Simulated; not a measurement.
# Infrared and Raman lines of BAs

BAs (space group F4̄3m, No. 216), with a = 4.719 Å. The modes were computed with LDA by linear response. Each line is drawn with a width of 10 cm⁻¹, chosen for the plot; the lines are those of transverse modes, and the longitudinal ones of polar modes lie higher.

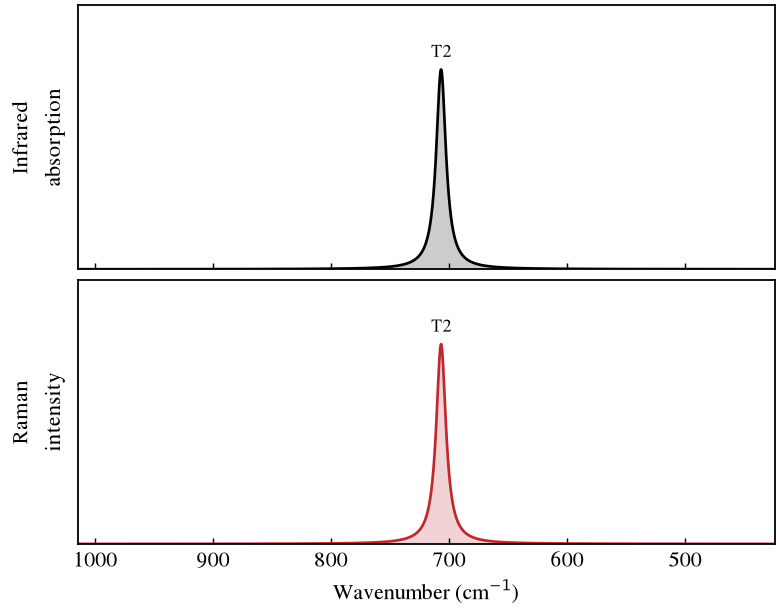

With two atoms in the primitive cell there are 3 optical modes. The two transverse ones lie at 706.5 cm⁻¹; the longitudinal one is lifted by its electric field. The crystal lacks a centre of inversion, which lets a mode appear in both spectra: 706 cm⁻¹. The vibrations raise the dielectric constant from 9.57 (electrons alone) to 9.70. By the Lyddane–Sachs–Teller relation the longitudinal partner of the single infrared mode then lies at 711 cm⁻¹.

Run time: 59 s on 4 threads of Arm Neoverse V2, shared host (DFPT phonons and Raman tensors, LDA, BAs, 2 atoms, k-mesh 8×8×8, cutoff 1088.5 eV).
